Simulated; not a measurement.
# MoNH₃ (triplet): B2PLYP, RPA-PBE over vertical spin and charge gaps, def2-SVP

How well do these functionals follow the top wave-function level for MoNH₃ (triplet) over vertical spin and charge gaps?

Method: def2-SVP, all electrons in the functionals, frozen cores in the correlation of double hybrids and RPA; program: unnamed code, Gaussian basis.

The runs, in order: B2PLYP, RPA-PBE, at charge 0, triplet; charge 0, singlet; charge 0, quintet; charge 1, doublet; charge 1, quartet.

10 further runs of the same task are left out: 1 for a known fault of the program, 3 that didn't finish, 6 set aside as unsound or not needed.

## 1. The system

The geometry is a PBE0/def2-TZVP stationary point (not a proven minimum). No spin-orbit coupling is included. Elements past krypton take def2 core potentials.

5 atoms, charge 0, spin multiplicity 3.

Atoms are counted from 1 here; the program's logs count them from 0.

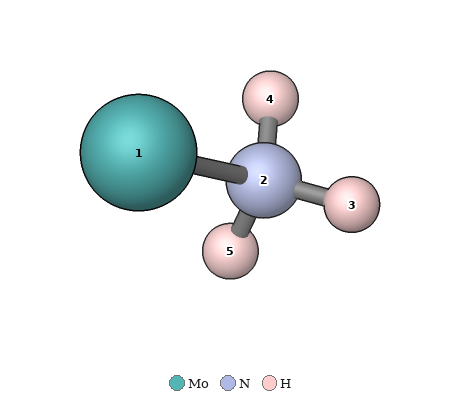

The geometry (molybdenum teal, nitrogen light blue, hydrogen pink); atoms are numbered from 1 in the order of the file.

No dispersion term is added.

The geometry shown and the zero of energy belong to the point charge 0, triplet. The yardstick, UCCSD(T), and other wave-function levels (R restricted, U unrestricted, valence and pair active spaces) come from earlier runs.

## 2. B2PLYP, charge 0, triplet

File in.yaml:

```yaml
crystal:
  periodic: [false, false, false]
  atoms:
    - {symbol: Mo, position_ang: [-0.329671, 0.002547, 0.001939]}
    - {symbol: N, position_ang: [1.795429, -0.013873, -0.010558]}
    - {symbol: H, position_ang: [2.135822, -0.974584, -0.007520]}
    - {symbol: H, position_ang: [2.151794, 0.466817, 0.814538]}
    - {symbol: H, position_ang: [2.141968, 0.458087, -0.844829]}
basis:
  gaussian: {orbitals: def2-SVP}
magnetization: {spin_polarized: true, initial_magnetization: 2}
hamiltonian: {xc: {name: B2PLYP}}
correlation: {electrons: outside_noble_gas}
```

Command:

```bash
$ dft run in.yaml --threads 1 --pin off --events-out ev --progress --plain --max-ram 4096MiB --backend cpu
```

Output:

```text
Functional definition: B2PLYP
  name "B2PLYP"
  cite "Grimme, J. Chem. Phys. 124, 034108 (2006) doi:10.1063/1.2148954"
  cite "Becke, Phys. Rev. A 38, 3098 (1988) doi:10.1103/PhysRevA.38.3098"
  cite "Lee, Yang & Parr, Phys. Rev. B 37, 785 (1988) doi:10.1103/PhysRevB.37.785"
  parameter a = 0.53
  parameter c = 0.27
  exchange = (1 - a)*b88_x + a*exact_x
  correlation = (1 - c)*lyp_c + c*(mp2_os + mp2_ss)
629 factors; integrals over basis functions are off by at most 1.0e-3 eV
mean field evaluation 1: about -3376.3979 eV, gradient 2.5e1 eV
mean field evaluation 2: about -3376.4449 eV, gradient 2.5e1 eV
mean field evaluation 4: about -3379.3311 eV, gradient 1.4e0 eV
mean field evaluation 8: about -3379.3798 eV, gradient 2.2e-1 eV
mean field evaluation 16: about -3379.3911 eV, gradient 6.5e-2 eV
mean field evaluation 32: about -3380.0007 eV, gradient 4.6e-1 eV
mean field evaluation 64: about -3380.0040 eV, gradient 4.8e-3 eV
mean field evaluation 96: about -3379.4137 eV, gradient 3.1e-6 eV
mean field evaluation 128: about -3379.4137 eV, gradient 7.4e-5 eV
mean field evaluation 160: about -3380.0040 eV, gradient 4.7e-5 eV
mean field evaluation 192: about -3380.0040 eV, gradient 1.4e-5 eV
mean field evaluation 224: about -3380.0040 eV, gradient 2.5e-6 eV
mean field evaluation 256: about -3379.9778 eV, gradient 2.8e0 eV
mean field evaluation 288: about -3380.0040 eV, gradient 2.9e-7 eV
mean field evaluation 320: about -3379.9943 eV, gradient 4.5e-2 eV
mean field evaluation 352: about -3380.0040 eV, gradient 6.6e-3 eV
mean field evaluation 384: about -3379.9825 eV, gradient 4.2e-1 eV
mean field evaluation 416: about -3380.0040 eV, gradient 1.6e-4 eV
mean field evaluation 448: about -3380.0040 eV, gradient 1.5e-7 eV
mean field -3380.00404838 eV, -124.2128577290 hartree, gradient 2.5e-8 eV, S^2 3.005284; 13 other end points of the search recorded, 0 dependent functions left out
5 core orbitals not correlated: weight in the atoms' cores, before any rotation towards them, 0.998 or more for the frozen orbitals, at most 0.001 for the correlated occupied ones
reference -3380.00418200 eV, -124.2128626393 hartree; 8, 6 occupied and 47, 49 virtual orbitals, 629 factors
second order -9.56936341 eV of doubles, -0.00000000 eV of singles
Total energy: -3382.58791012 eV, -124.3078128964 hartree
```

It took 4.1 min on 1 thread of AMD EPYC 7R13, shared host.

From the report: ⟨S²⟩ of the determinant 3.005 (pure triplet: 2.00). The determinant is far from a pure spin state, so its energy mixes those of several spin states (harmless only where they are near-degenerate, as at dissociation).

## 3. B2PLYP, charge 0, singlet

Changes to in.yaml since step 2:

```diff
@@ -10,3 +10,3 @@
   gaussian: {orbitals: def2-SVP}
-magnetization: {spin_polarized: true, initial_magnetization: 2}
+magnetization: {spin_polarized: true, initial_magnetization: 0}
 hamiltonian: {xc: {name: B2PLYP}}
```

The command is unchanged.

Output:

```text
Functional definition: B2PLYP
  name "B2PLYP"
  cite "Grimme, J. Chem. Phys. 124, 034108 (2006) doi:10.1063/1.2148954"
  cite "Becke, Phys. Rev. A 38, 3098 (1988) doi:10.1103/PhysRevA.38.3098"
  cite "Lee, Yang & Parr, Phys. Rev. B 37, 785 (1988) doi:10.1103/PhysRevB.37.785"
  parameter a = 0.53
  parameter c = 0.27
  exchange = (1 - a)*b88_x + a*exact_x
  correlation = (1 - c)*lyp_c + c*(mp2_os + mp2_ss)
629 factors; integrals over basis functions are off by at most 1.0e-3 eV
mean field evaluation 1: about -3375.4171 eV, gradient 2.5e1 eV
mean field evaluation 2: about -3375.4671 eV, gradient 2.5e1 eV
mean field evaluation 4: about -3378.4375 eV, gradient 1.3e0 eV
mean field evaluation 8: about -3378.4967 eV, gradient 2.5e-1 eV
mean field evaluation 16: about -3378.5031 eV, gradient 9.1e-3 eV
mean field evaluation 32: about -3378.5031 eV, gradient 7.8e-6 eV
mean field evaluation 64: about -3379.7117 eV, gradient 8.9e-8 eV
mean field evaluation 96: about -3379.7117 eV, gradient 6.9e-3 eV
mean field evaluation 128: about -3379.7117 eV, gradient 2.2e-2 eV
mean field evaluation 160: about -3379.7117 eV, gradient 3.0e-3 eV
mean field evaluation 192: about -3379.7019 eV, gradient 3.2e-1 eV
mean field evaluation 224: about -3379.7094 eV, gradient 2.2e-1 eV
mean field evaluation 256: about -3379.7117 eV, gradient 5.8e-4 eV
mean field evaluation 288: about -3379.7116 eV, gradient 2.1e-2 eV
mean field -3379.71174380 eV, -124.2021157337 hartree, gradient 7.6e-10 eV, S^2 1.975544; 14 other end points of the search recorded, 0 dependent functions left out
5 core orbitals not correlated: weight in the atoms' cores, before any rotation towards them, 0.998 or more for the frozen orbitals, at most 0.001 for the correlated occupied ones
reference -3379.71187736 eV, -124.2021206420 hartree; 7, 7 occupied and 48, 48 virtual orbitals, 629 factors
second order -9.61051404 eV of doubles, -0.00000000 eV of singles
Total energy: -3382.30671615 eV, -124.2974792087 hartree
```

Wall time 58 s (1 thread of AMD EPYC 7R13, shared host).

From the report: ⟨S²⟩ of the determinant 1.976 (pure singlet: 0.00). The determinant is far from a pure spin state, so its energy mixes those of several spin states (harmless only where they are near-degenerate, as at dissociation).

From charge 0, triplet: +6.5 kcal/mol.

## 4. B2PLYP, charge 0, quintet

Changes to in.yaml since step 3:

```diff
@@ -10,3 +10,3 @@
   gaussian: {orbitals: def2-SVP}
-magnetization: {spin_polarized: true, initial_magnetization: 0}
+magnetization: {spin_polarized: true, initial_magnetization: 4}
 hamiltonian: {xc: {name: B2PLYP}}
```

Launched as before.

Output:

```text
Functional definition: B2PLYP
  name "B2PLYP"
  cite "Grimme, J. Chem. Phys. 124, 034108 (2006) doi:10.1063/1.2148954"
  cite "Becke, Phys. Rev. A 38, 3098 (1988) doi:10.1103/PhysRevA.38.3098"
  cite "Lee, Yang & Parr, Phys. Rev. B 37, 785 (1988) doi:10.1103/PhysRevB.37.785"
  parameter a = 0.53
  parameter c = 0.27
  exchange = (1 - a)*b88_x + a*exact_x
  correlation = (1 - c)*lyp_c + c*(mp2_os + mp2_ss)
629 factors; integrals over basis functions are off by at most 1.0e-3 eV
mean field evaluation 1: about -3378.1719 eV, gradient 2.4e1 eV
mean field evaluation 2: about -3378.2172 eV, gradient 2.4e1 eV
mean field evaluation 4: about -3381.0935 eV, gradient 1.6e0 eV
mean field evaluation 8: about -3381.1919 eV, gradient 4.0e-1 eV
mean field evaluation 16: about -3381.2187 eV, gradient 2.9e-3 eV
mean field evaluation 32: about -3378.2712 eV, gradient 8.7e0 eV
mean field -3381.21874906 eV, -124.2574971555 hartree, gradient 4.2e-6 eV, S^2 6.290376; 4 other end points of the search recorded, 0 dependent functions left out
5 core orbitals not correlated: weight in the atoms' cores, before any rotation towards them, 0.997 or more for the frozen orbitals, at most 0.002 for the correlated occupied ones
reference -3381.21888334 eV, -124.2575020903 hartree; 9, 5 occupied and 46, 50 virtual orbitals, 629 factors
second order -9.10628143 eV of doubles, -0.00000000 eV of singles
Total energy: -3383.67757933 eV, -124.3478575013 hartree
```

Wall time 3.7 s (1 thread of AMD EPYC 7R13, shared host).

From the report: ⟨S²⟩ of the determinant 6.290 (pure quintet: 6.00).

From charge 0, triplet: -25.1 kcal/mol.

## 5. B2PLYP, charge 1, doublet

Changes to in.yaml since step 4:

```diff
@@ -10,3 +10,4 @@
   gaussian: {orbitals: def2-SVP}
-magnetization: {spin_polarized: true, initial_magnetization: 4}
+total_charge: 1
+magnetization: {spin_polarized: true, initial_magnetization: 1}
 hamiltonian: {xc: {name: B2PLYP}}
```

The command is unchanged.

Output:

```text
Functional definition: B2PLYP
  name "B2PLYP"
  cite "Grimme, J. Chem. Phys. 124, 034108 (2006) doi:10.1063/1.2148954"
  cite "Becke, Phys. Rev. A 38, 3098 (1988) doi:10.1103/PhysRevA.38.3098"
  cite "Lee, Yang & Parr, Phys. Rev. B 37, 785 (1988) doi:10.1103/PhysRevB.37.785"
  parameter a = 0.53
  parameter c = 0.27
  exchange = (1 - a)*b88_x + a*exact_x
  correlation = (1 - c)*lyp_c + c*(mp2_os + mp2_ss)
629 factors; integrals over basis functions are off by at most 1.0e-3 eV
mean field evaluation 1: about -3363.9018 eV, gradient 4.7e1 eV
mean field evaluation 2: about -3363.9822 eV, gradient 4.7e1 eV
mean field evaluation 4: about -3372.7603 eV, gradient 3.5e0 eV
mean field evaluation 8: about -3372.8546 eV, gradient 4.4e-1 eV
mean field evaluation 16: about -3373.9039 eV, gradient 8.1e-2 eV
mean field evaluation 32: about -3374.5578 eV, gradient 4.1e-2 eV
mean field evaluation 64: about -3363.9018 eV, gradient 4.7e1 eV
mean field evaluation 96: about -3373.5201 eV, gradient 8.6e0 eV
mean field evaluation 128: about -3374.5640 eV, gradient 8.8e-3 eV
mean field evaluation 160: about -3374.5585 eV, gradient 1.1e0 eV
mean field evaluation 192: about -3373.8572 eV, gradient 3.6e-1 eV
mean field evaluation 224: about -3374.5312 eV, gradient 3.0e-1 eV
mean field evaluation 256: about -3374.5644 eV, gradient 2.0e-6 eV
mean field evaluation 288: about -3374.5403 eV, gradient 2.5e-1 eV
mean field evaluation 320: about -3374.0924 eV, gradient 8.4e0 eV
mean field evaluation 352: about -3374.5484 eV, gradient 1.3e-1 eV
mean field -3374.56441581 eV, -124.0129549193 hartree, gradient 1.9e-6 eV, S^2 2.752564; 12 other end points of the search recorded, 0 dependent functions left out
5 core orbitals not correlated: weight in the atoms' cores, before any rotation towards them, 0.998 or more for the frozen orbitals, at most 0.001 for the correlated occupied ones
reference -3374.56455689 eV, -124.0129601036 hartree; 7, 6 occupied and 48, 49 virtual orbitals, 629 factors
second order -8.30503246 eV of doubles, -0.00000000 eV of singles
Total energy: -3376.80691565 eV, -124.0953652682 hartree
```

Wall time 2 min (1 thread of AMD EPYC 7R13, shared host).

From the report: ⟨S²⟩ of the determinant 2.753 (pure doublet: 0.75). The determinant is far from a pure spin state, so its energy mixes those of several spin states (harmless only where they are near-degenerate, as at dissociation).

From charge 0, triplet: +133.3 kcal/mol.

## 6. B2PLYP, charge 1, quartet

Changes to in.yaml since step 5:

```diff
@@ -11,3 +11,3 @@
 total_charge: 1
-magnetization: {spin_polarized: true, initial_magnetization: 1}
+magnetization: {spin_polarized: true, initial_magnetization: 3}
 hamiltonian: {xc: {name: B2PLYP}}
```

The command is unchanged.

Output:

```text
Functional definition: B2PLYP
  name "B2PLYP"
  cite "Grimme, J. Chem. Phys. 124, 034108 (2006) doi:10.1063/1.2148954"
  cite "Becke, Phys. Rev. A 38, 3098 (1988) doi:10.1103/PhysRevA.38.3098"
  cite "Lee, Yang & Parr, Phys. Rev. B 37, 785 (1988) doi:10.1103/PhysRevB.37.785"
  parameter a = 0.53
  parameter c = 0.27
  exchange = (1 - a)*b88_x + a*exact_x
  correlation = (1 - c)*lyp_c + c*(mp2_os + mp2_ss)
629 factors; integrals over basis functions are off by at most 1.0e-3 eV
mean field evaluation 1: about -3365.9416 eV, gradient 4.6e1 eV
mean field evaluation 2: about -3366.0161 eV, gradient 4.5e1 eV
mean field evaluation 4: about -3374.3413 eV, gradient 3.3e0 eV
mean field evaluation 8: about -3374.4641 eV, gradient 4.6e-1 eV
mean field evaluation 16: about -3374.5259 eV, gradient 4.0e-2 eV
mean field evaluation 32: about -3375.2421 eV, gradient 5.8e-1 eV
mean field evaluation 64: about -3375.2524 eV, gradient 2.8e-6 eV
mean field evaluation 96: about -3375.2476 eV, gradient 8.6e-2 eV
mean field evaluation 128: about -3375.2518 eV, gradient 2.2e-1 eV
mean field evaluation 160: about -3375.2438 eV, gradient 1.1e0 eV
mean field evaluation 192: about -3375.2524 eV, gradient 3.0e-3 eV
mean field evaluation 224: about -3375.2525 eV, gradient 2.2e-3 eV
mean field evaluation 256: about -3375.2516 eV, gradient 1.9e-1 eV
mean field evaluation 288: about -3375.2472 eV, gradient 1.5e-1 eV
mean field evaluation 320: about -3375.2480 eV, gradient 3.7e-1 eV
mean field evaluation 352: about -3375.1273 eV, gradient 3.6e-1 eV
mean field evaluation 384: about -3375.2516 eV, gradient 1.8e-1 eV
mean field -3375.25240261 eV, -124.0382379676 hartree, gradient 2.6e-10 eV, S^2 4.753802; 22 other end points of the search recorded, 0 dependent functions left out
5 core orbitals not correlated: weight in the atoms' cores, before any rotation towards them, 0.998 or more for the frozen orbitals, at most 0.001 for the correlated occupied ones
reference -3375.25254166 eV, -124.0382430778 hartree; 8, 5 occupied and 47, 50 virtual orbitals, 629 factors
second order -8.23517995 eV of doubles, -0.00000000 eV of singles
Total energy: -3377.47604025 eV, -124.1199551437 hartree
```

Wall time 95 s (1 thread of AMD EPYC 7R13, shared host).

From the report: ⟨S²⟩ of the determinant 4.754 (pure quartet: 3.75). The determinant is far from a pure spin state, so its energy mixes those of several spin states (harmless only where they are near-degenerate, as at dissociation).

From charge 0, triplet: +117.9 kcal/mol.

## 7. RPA-PBE, charge 0, triplet

Changes to in.yaml since step 6:

```diff
@@ -10,5 +10,4 @@
   gaussian: {orbitals: def2-SVP}
-total_charge: 1
-magnetization: {spin_polarized: true, initial_magnetization: 3}
-hamiltonian: {xc: {name: B2PLYP}}
-correlation: {electrons: outside_noble_gas}
+magnetization: {spin_polarized: true, initial_magnetization: 2}
+hamiltonian: {xc: {name: PBE}}
+correlation: {method: rpa, electrons: outside_noble_gas}
```

Launched as before.

Output:

```text
Functional definition: PBE
  name "PBE"
  cite "Perdew, Burke & Ernzerhof, Phys. Rev. Lett. 77, 3865 (1996) doi:10.1103/PhysRevLett.77.3865"
  parent pbe
  parameter kappa = 0.804
  parameter beta = 0.06672455060314922
  exchange = pbe_x(kappa = kappa, mu = beta*pi^2/3)
  correlation = pbe_c(beta = beta)
629 factors; integrals over basis functions are off by at most 1.0e-3 eV
mean field evaluation 1: about -3373.6732 eV, gradient 4.6e1 eV
mean field evaluation 2: about -3373.6693 eV, gradient 4.6e1 eV
mean field evaluation 4: about -3380.7674 eV, gradient 3.2e1 eV
mean field evaluation 8: about -3387.8188 eV, gradient 3.2e0 eV
mean field evaluation 16: about -3387.9420 eV, gradient 1.7e-1 eV
mean field evaluation 32: about -3387.9896 eV, gradient 4.2e-5 eV
mean field evaluation 64: about -3387.4412 eV, gradient 2.4e-6 eV
mean field evaluation 96: about -3387.9880 eV, gradient 2.6e-2 eV
mean field evaluation 128: about -3387.9882 eV, gradient 2.5e-1 eV
mean field evaluation 160: about -3387.9714 eV, gradient 2.1e-1 eV
mean field evaluation 192: about -3387.9802 eV, gradient 1.7e-1 eV
mean field evaluation 224: about -3387.9896 eV, gradient 7.9e-4 eV
mean field evaluation 256: about -3387.9894 eV, gradient 3.7e-3 eV
mean field evaluation 288: about -3387.9807 eV, gradient 1.4e0 eV
mean field -3387.98962119 eV, -124.5063221168 hartree, gradient 6.4e-10 eV, S^2 2.994728; 11 other end points of the search recorded, 0 dependent functions left out
5 core orbitals not correlated: weight in the atoms' cores, before any rotation towards them, 0.999 or more for the frozen orbitals, at most 0.001 for the correlated occupied ones
reference -3362.22105370 eV, -123.5593447281 hartree; 8, 6 occupied and 47, 49 virtual orbitals, 629 factors
Total energy: -3375.81750363 eV, -124.0590050470 hartree
```

It took 51 s on 1 thread of AMD EPYC 7R13, shared host.

From the report: ⟨S²⟩ of the determinant 2.995 (pure triplet: 2.00). The determinant is far from a pure spin state, so its energy mixes those of several spin states (harmless only where they are near-degenerate, as at dissociation).

## 8. RPA-PBE, charge 0, singlet

Changes to in.yaml since step 7:

```diff
@@ -10,3 +10,3 @@
   gaussian: {orbitals: def2-SVP}
-magnetization: {spin_polarized: true, initial_magnetization: 2}
+magnetization: {spin_polarized: true, initial_magnetization: 0}
 hamiltonian: {xc: {name: PBE}}
```

The command is unchanged.

Output:

```text
Functional definition: PBE
  name "PBE"
  cite "Perdew, Burke & Ernzerhof, Phys. Rev. Lett. 77, 3865 (1996) doi:10.1103/PhysRevLett.77.3865"
  parent pbe
  parameter kappa = 0.804
  parameter beta = 0.06672455060314922
  exchange = pbe_x(kappa = kappa, mu = beta*pi^2/3)
  correlation = pbe_c(beta = beta)
629 factors; integrals over basis functions are off by at most 1.0e-3 eV
mean field evaluation 1: about -3372.6594 eV, gradient 4.7e1 eV
mean field evaluation 2: about -3372.6553 eV, gradient 4.7e1 eV
mean field evaluation 4: about -3374.1956 eV, gradient 3.9e1 eV
mean field evaluation 8: about -3384.5358 eV, gradient 9.7e0 eV
mean field evaluation 16: about -3386.5059 eV, gradient 6.7e-1 eV
mean field evaluation 32: about -3387.6906 eV, gradient 9.7e-2 eV
mean field evaluation 64: about -3386.1918 eV, gradient 1.7e-2 eV
mean field evaluation 96: about -3387.6903 eV, gradient 2.7e-2 eV
mean field evaluation 128: about -3387.6903 eV, gradient 1.6e-6 eV
mean field evaluation 160: about -3387.6903 eV, gradient 1.7e-6 eV
mean field evaluation 192: about -3387.6157 eV, gradient 1.1e-5 eV
mean field evaluation 224: about -3387.6905 eV, gradient 4.4e-3 eV
mean field evaluation 256: about -3387.6922 eV, gradient 2.2e-2 eV
mean field evaluation 288: about -3387.6907 eV, gradient 9.6e-2 eV
mean field evaluation 320: about -3387.1593 eV, gradient 7.3e-1 eV
mean field evaluation 352: about -3387.6913 eV, gradient 3.4e-1 eV
mean field -3387.69216293 eV, -124.4953907274 hartree, gradient 1.8e-10 eV, S^2 1.980076; 14 other end points of the search recorded, 0 dependent functions left out
5 core orbitals not correlated: weight in the atoms' cores, before any rotation towards them, 0.999 or more for the frozen orbitals, at most 0.000 for the correlated occupied ones
reference -3361.79061549 eV, -123.5435264156 hartree; 7, 7 occupied and 48, 48 virtual orbitals, 629 factors
Total energy: -3375.50979310 eV, -124.0476968937 hartree
```

It took 53 s on 1 thread of AMD EPYC 7R13, shared host.

From the report: ⟨S²⟩ of the determinant 1.980 (pure singlet: 0.00). The determinant is far from a pure spin state, so its energy mixes those of several spin states (harmless only where they are near-degenerate, as at dissociation).

From charge 0, triplet: +7.1 kcal/mol.

## 9. RPA-PBE, charge 0, quintet

Changes to in.yaml since step 8:

```diff
@@ -10,3 +10,3 @@
   gaussian: {orbitals: def2-SVP}
-magnetization: {spin_polarized: true, initial_magnetization: 0}
+magnetization: {spin_polarized: true, initial_magnetization: 4}
 hamiltonian: {xc: {name: PBE}}
```

Same command.

Output:

```text
Functional definition: PBE
  name "PBE"
  cite "Perdew, Burke & Ernzerhof, Phys. Rev. Lett. 77, 3865 (1996) doi:10.1103/PhysRevLett.77.3865"
  parent pbe
  parameter kappa = 0.804
  parameter beta = 0.06672455060314922
  exchange = pbe_x(kappa = kappa, mu = beta*pi^2/3)
  correlation = pbe_c(beta = beta)
629 factors; integrals over basis functions are off by at most 1.0e-3 eV
mean field evaluation 1: about -3376.2979 eV, gradient 4.5e1 eV
mean field evaluation 2: about -3376.2946 eV, gradient 4.5e1 eV
mean field evaluation 4: about -3382.7973 eV, gradient 2.8e1 eV
mean field evaluation 8: about -3388.9608 eV, gradient 4.1e-1 eV
mean field evaluation 16: about -3388.9595 eV, gradient 2.0e-3 eV
mean field evaluation 32: about -3387.9608 eV, gradient 9.9e-2 eV
mean field evaluation 64: about -3388.9595 eV, gradient 2.6e-6 eV
mean field evaluation 96: about -3386.8696 eV, gradient 1.0e1 eV
mean field evaluation 128: about -3387.1810 eV, gradient 1.9e0 eV
mean field evaluation 160: about -3370.4350 eV, gradient 4.2e1 eV
mean field -3388.95952372 eV, -124.5419653774 hartree, gradient 5.1e-6 eV, S^2 6.076134; 10 other end points of the search recorded, 0 dependent functions left out
5 core orbitals not correlated: weight in the atoms' cores, before any rotation towards them, 0.999 or more for the frozen orbitals, at most 0.001 for the correlated occupied ones
reference -3363.90023399 eV, -123.6210534655 hartree; 9, 5 occupied and 46, 50 virtual orbitals, 629 factors
Total energy: -3376.94441937 eV, -124.1004184366 hartree
```

Run time: 11 s. Hardware: 1 thread of AMD EPYC 7R13, shared host.

From the report: ⟨S²⟩ of the determinant 6.076 (pure quintet: 6.00).

From charge 0, triplet: -26.0 kcal/mol.

(Continued in part 2 of 2.)
